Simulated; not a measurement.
# Thermal expansion of MgS

Niningerite (MgS, space group Fm3̄m, No. 225), with a = 5.230 Å. Computed with PBE phonons in the quasi-harmonic approximation.

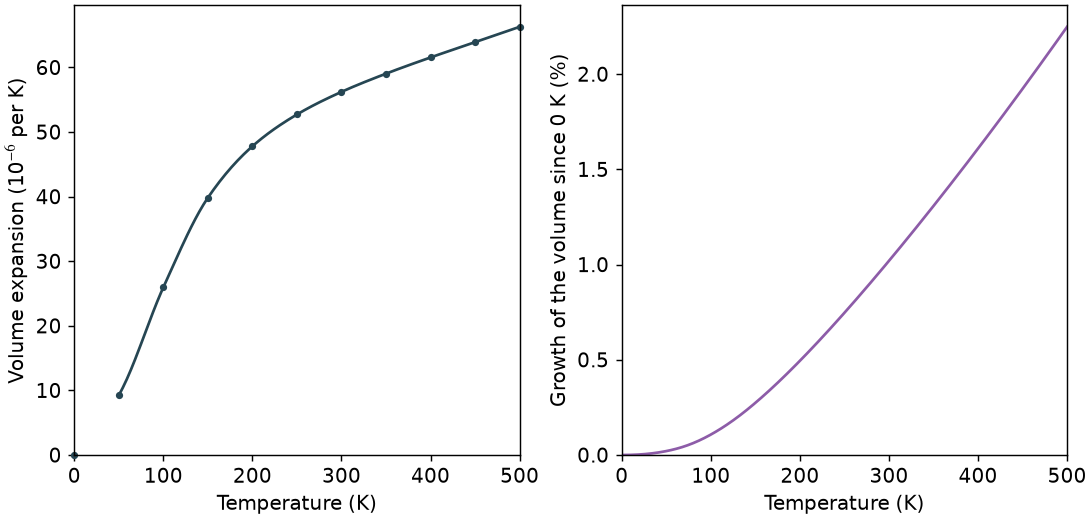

At 300 K the volume grows by 56.2 × 10⁻⁶ per kelvin, which is 18.7 × 10⁻⁶ for a length. From 0 to 500 K the volume grows by 2.25 % in all. The quasi-harmonic approximation behind this lets the phonons depend on the volume and on nothing else, which fails near melting.

Wall times in the study that this comes from, which may hold more runs than are used here (unnamed code, PBE, MgS, 2 atoms, k-mesh 8×8×8), all on 4 threads of Intel Xeon Platinum 8488C (Sapphire Rapids), shared host:

| run | cutoff | q-mesh | wall time |
| --- | --- | --- | --- |
| cell relaxation | 420 eV | – | 1.1 s |
| DFPT phonons and thermal expansion | 487.2 eV | 4×4×4 | 4 min |
